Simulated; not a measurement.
Consider YAu (Pm-3m), space group Pm-3m.

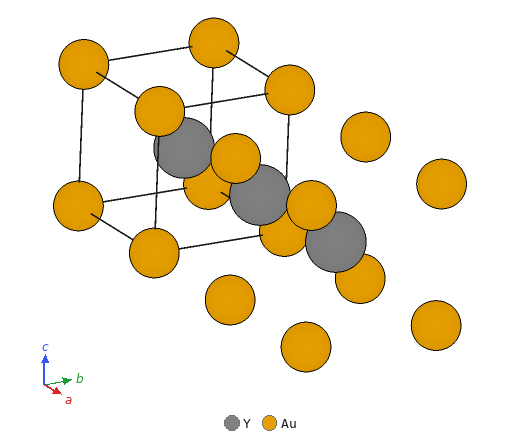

The structure (yttrium grey, gold orange). 3×1×1 cells are drawn. Some periodic images of atoms are drawn too.

```cif
data_structure
_symmetry_space_group_name_H-M 'P 1'
_symmetry_Int_Tables_number 1
_cell_length_a 3.5132
_cell_length_b 3.5132
_cell_length_c 3.5132
_cell_angle_alpha 90.000
_cell_angle_beta 90.000
_cell_angle_gamma 90.000
_cell_volume 43.36
loop_
_atom_site_label
_atom_site_type_symbol
_atom_site_fract_x
_atom_site_fract_y
_atom_site_fract_z
_atom_site_occupancy
Y1 Y 0.50000 0.50000 0.50000 1
Au2 Au 0.00000 0.00000 0.00000 1
```

Level of theory: DFT PBEsol, scalar-relativistic, plane waves, PAW; PAW set soft_1. Settings: cutoff 420 eV, 12×12×12 k-mesh, 4×4×4 q-mesh, Methfessel-Paxton occupations, smearing width 0.2 eV, volume 0.97 of the rest volume, PAW set soft 1. With no gap, or one that is small against the smearing, the frequencies hang on the k mesh and the smearing, most of all near Kohn anomalies. Spin-orbit coupling is left out, which can matter for the heavy elements here. The PAW files were made for PBE and serve the other functionals too.

Patterns of degenerate modes are one choice out of their space.

Q: What does the calculation give for the vibrational modes at Γ?

2 atoms give 6 modes, of which three are translations at zero and 3 are optical. In the optical mode the centre of mass rests, so Y takes the share M(Au)/(M(Y) + M(Au)) = 69 % of the kinetic energy. The highest mode in this list at Γ, 115.4 cm⁻¹, has its largest share on Y (69 % of the kinetic energy).

Modes at Γ, with each element's share of the kinetic energy:

| mode | frequency (cm⁻¹) | symmetry | Y % | Au % |
| --- | --- | --- | --- | --- |
| 1 | 0.0 | acoustic | 31 | 69 |
| 2 | 0.0 | acoustic | 31 | 69 |
| 3 | 0.0 | acoustic | 31 | 69 |
| 4 | 115.4 | T1u | 69 | 31 |
| 5 | 115.4 | T1u | 69 | 31 |
| 6 | 115.4 | T1u | 69 | 31 |

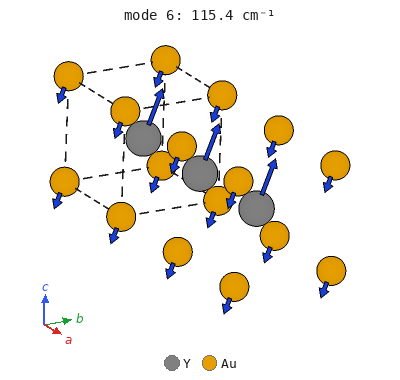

Displacement patterns of mode 6 at Γ; arrows are exaggerated. 3×1×1 cells are drawn.

Cost of the run (DFPT phonons, PBEsol, YAu, 2 atoms, k-mesh 12×12×12, cutoff 420 eV, q-mesh 4×4×4): 4.8 min of wall time on 4 threads of Intel Xeon Platinum 8259CL at 2.50GHz (Skylake/Cascade Lake), shared host.

[Logs are printed without paths, hosts, clocks, repeated set-up lines and the standing remarks that a program may print on its own settings, such as how far it seeks lower states.]

[Hosts, paths, dates, database ids (printed as entryN), source tags and the programs' standing remarks are cut or masked in the printed files.]
